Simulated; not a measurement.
In doubt: masses and optical values from hybrid runs of this build are listed as unsure (in some of the runs), which bears on the screening that GW takes from such a start.

Consider SbSI (Pna2_1).

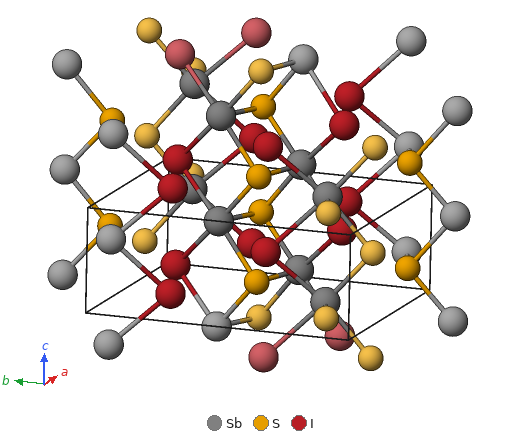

The structure (antimony grey, sulfur orange, iodine red). 1×1×2 cells are drawn. Some periodic images of atoms are drawn too.

```xyz
12
Lattice="9.1505 0.0000 0.0000 0.0000 10.7029 0.0000 0.0000 0.0000 4.1432" Properties=species:S:1:pos:R:3 pbc="T T T"
Sb    5.5304    4.0437    1.1643
Sb    3.6202    6.6592    3.2359
Sb    8.1955    9.3952    3.2359
Sb    0.9551    1.3077    1.1643
S     3.2029    4.9212    1.1076
S     5.9476    5.7817    3.1792
S     1.3724   10.2727    3.1792
S     7.7782    0.4302    1.1076
I     0.0901    7.3018    1.0812
I     9.0604    3.4011    3.1528
I     4.4852    1.9504    3.1528
I     4.6654    8.7525    1.0812
```

The cell and positions are those that the Materials Project relaxed with its own functionals (PBE, PBE+U or r2SCAN), kept fixed. Spin-orbit coupling is left out unless a run names it. PAW set soft_2, made with PBE.

Gaps computed with an electronic-structure code without a self-energy: HSE06 2.36 eV and PBE0 2.98 eV.

Question: Estimate the G0W0@HSE06 gap with 2×2×4 mesh, 428 empty bands, screening to 60 eV, default PAW files.

About 2.64 eV: on its mesh the run moves the gap from 2.47 eV by +0.29 eV, and the mesh misses the edges by 0.11 eV. Among the scalar-relativistic levels given, HSE06 is nearest (−0.28 eV). Bands and cutoff are finite, so the gap is not at the basis limit. The miss can reach some tenths of an eV and take either sign; the mesh is an error of its own. The 2×2×4 mesh is coarse for this cell (its supercell is 17 Å along the shortest edge). The RPA ε∞ on it, from the HSE06 start, is 4.04, 5.88 and 8.51; such meshes misread the long-range screening, most where the gap is narrow. The many-body steps are scalar-relativistic: spin-orbit coupling is not in them.

Measured cost of the runs behind these results (SbSI, 12 atoms, k-mesh 2×2×4, cutoff 420 eV), all on 1 × NVIDIA GB200 (shared by up to 2 runs) with 24 threads of Arm Neoverse V2, shared host:

| run | level | empty bands | screening cutoff | frequencies | wall time |
| --- | --- | --- | --- | --- | --- |
| SCF and bands | HSE06 | – | – | – | 13 s |
| G0W0 | HSE06 | 428 | 60 eV | contour deformation | 45 s |
| SCF and bands | PBE0 | – | – | – | 14 s |

[Paths, hosts, dates, memory and timing lines, banners, echoed tables and standing remarks are left out of the program output.]

[Logs are printed without paths, hosts, clocks, repeated set-up lines and the standing remarks that a program may print on its own settings, such as how far it seeks lower states.]

[Runs of the session that timed out or met a known fault of the program may be left out.]

[Cells called generated may have been cut or substituted from an entry of the Crystallography Open Database or the Materials Project.]

[Hosts, paths, dates, database ids (printed as entryN), source tags and the programs' standing remarks are cut or masked in the printed files.]
